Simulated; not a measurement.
# H_F in ZnF₂: formation energy and charge states

H on an F site (H_F) in ZnF₂ (P4₂/mnm), in a supercell of 72 atoms, by PBEsol. Formation energies are given with chemical potentials of the pure elements. For F that is the F-rich limit. Other conditions shift all charge states alike, by an amount that depends on the compounds of H too. The solid line is the lowest formation energy, dotted lines continue each charge state, and the slope is the charge.

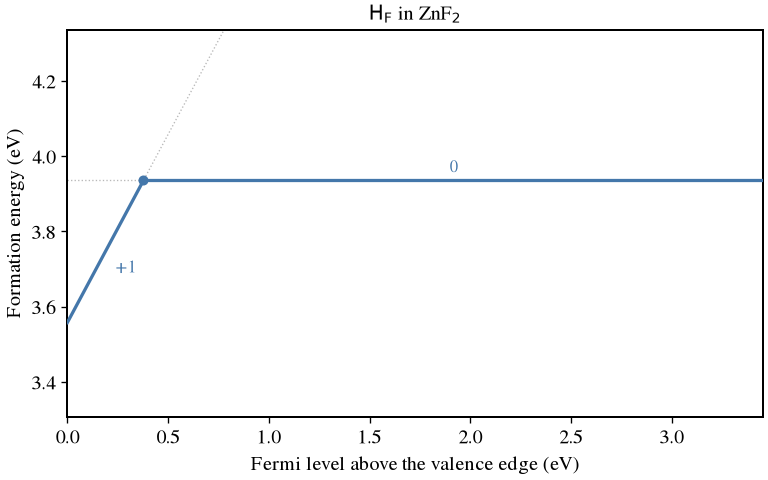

## Questions

1. Which charge state is the lowest with the Fermi level 1.4 eV above the valence edge, and what does the defect cost there?
2. Where is the level ε(+1/0)?
3. Does it act as a donor or an acceptor when the Fermi level is in the middle of the gap?

## Answers

1. 0, at 3.94 eV.
2. 0.38 eV above the valence edge, which is 3.08 eV below the conduction edge.
3. Neither: it is neutral there.

Charge states from +1 to −1 were run. In charge state −1 carriers would sit in a band of the host, so it is left out. The corrections for finite cell size reach 0.16 eV. The gap of 3.45 eV is that of PBEsol, which is as a rule too small; with a hybrid functional levels can move by an eV or more too. The chemical potential of H is that of the pure element; where a compound with the host's elements holds it more firmly, the true limit is lower, which raises all these energies alike and leaves the levels alone.

Values given without a source come from calculations.

Measured cost of this study's runs, whether or not they are used above, all on 4 threads of Arm Neoverse V2, shared host:

| run | level | formula | atoms | charge | k-mesh | cutoff | runs | wall time |
| --- | --- | --- | --- | --- | --- | --- | --- | --- |
| relaxation of atoms | PBEsol, spin-polarised | Zn24HF47 | 72 | -1 | 1×1×1 | 420 eV | 1 | 3.3 min |
| relaxation of atoms | PBEsol | Zn24HF47 | 72 | 0 | 1×1×1 | 420 eV | 1 | 1.7 min |
| relaxation of atoms | PBEsol, spin-polarised | Zn24HF47 | 72 | +1 | 1×1×1 | 420 eV | 1 | 6.5 min |
| relaxation of atoms | PBEsol | ZnF2 | 18 | 0 | 2×2×1 | 420 eV | 1 | 2.3 s |
| SCF and bands | PBEsol | ZnF2 | 6 | 0 | 6×6×9 | 420 eV | 2 | 4.1 to 4.2 s each |
| SCF and fields at the nuclei, from a saved state | PBEsol, spin-polarised | Zn24HF47 | 72 | -1 | 2×2×2 | 420 eV | 1 | 4.7 min |
| SCF, from a saved state | PBEsol | Zn24HF47 | 72 | 0 | 2×2×2 | 420 eV | 3 | 1.8 to 2.1 min each |
| SCF and fields at the nuclei, from a saved state | PBEsol, spin-polarised | Zn24HF47 | 72 | +1 | 2×2×2 | 420 eV | 1 | 4.5 min |
| SCF | PBEsol | ZnF2 | 18 | 0 | 4×4×2 | 420 eV | 1 | 1.8 s |
| place-levels (post-processing) | PBEsol | Zn24HF47 | 72 | 0 | – | – | 1 | 0.32 s |

Each time is that of one step. Some steps read the files of earlier runs, which need not all be listed here.
